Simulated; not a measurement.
CdTe

```xyz
4
Lattice="3.0343 -3.0640 -0.0003 -3.0962 -3.1253 -0.0616 -0.0609 -0.0609 -6.0907" Properties=species:S:1:pos:R:3 pbc="T T T"
Cd   -0.0324   -1.7298   -1.5398
Cd   -0.0904   -4.5203   -4.6127
Te   -0.0626   -4.7570   -1.5701
Te   -0.0602   -1.4931   -4.5825
```

Space group P-1; a structure from a database of computed crystals, not necessarily the ambient phase; changed on purpose from its base cell (equal xy, yz and zx shear strains of +2 %, PAW files); computed pressure about −3 GPa in this cell.

These are results of DFT, PBEsol, PAW with the program's default frozen-core files, scalar-relativistic, not measurements.

In a PAW calculation such maps are meaningful between the atoms, not at the nuclei.

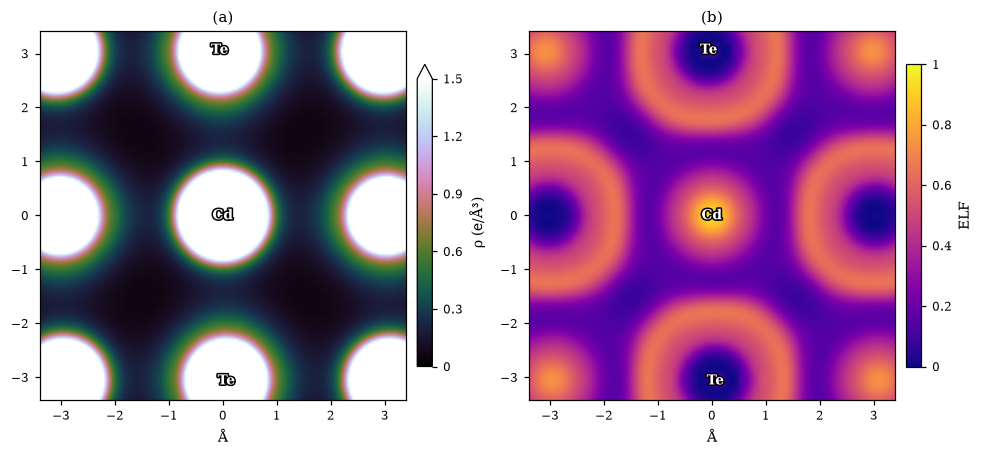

Figure 1. (a) valence charge density (pseudo); (b) ELF on the (110) plane of the conventional cell.

Q: Describe what can be read from this map.

A: The section cuts through Cd and Te sites.
Atoms just off the plane (Cd, 0.3 Å away and Te, 0.3 Å away) can leave unmarked features too.
Cd–Te (3.07 Å): ρ is about 0.22 e/Å³ halfway; the ELF peaks at about 0.65 in the valence shell of Te, 1.3 Å from its nucleus, and drops to about 0.15 between the two atoms.
Between the atoms the lowest density in this plane is 0.06 e/Å³.
The features right at Cd lie inside the PAW spheres, where the map follows smoothed inner orbitals and isn't to be read closely.

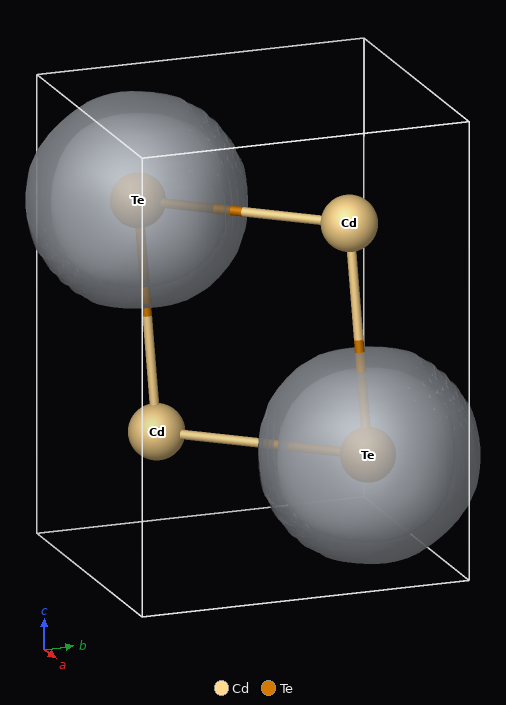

Figure 2. Isosurface of the ELF at 0.6 (grey), seen slightly off an axis. Core shells and regions of very low density are left out. Sticks mark near contacts.

Q: Identify the bonds, lone pairs and shells in this picture.

A: The ELF exceeds this value in two regions wrapped around Te (the valence shell of each), counted in one cell of 4 atoms. Any copies at cell faces, edges or corners count once. Profiles from the grid: Cd–Te (3.03 Å): the ELF peaks at about 0.65 in the valence shell of Te, 1.2 Å from its nucleus, and drops to about 0.15 between the two atoms.

Q: Metal or insulator at this level of theory?

A: It is metallic or semimetallic at this level of theory: no gap opens.

Timing: the run behind this (4 atoms in its input) needed 53 s on one thread of Intel Xeon Platinum 8375C (Ice Lake), with a peak memory of 1 GiB. The command was `dft run input.yaml --threads 1 --pin off --max-ram 6144MiB --backend cpu --events-out ev --progress --plain --runs-dir out`. The host was shared, so the time is rough. The program was a development build.
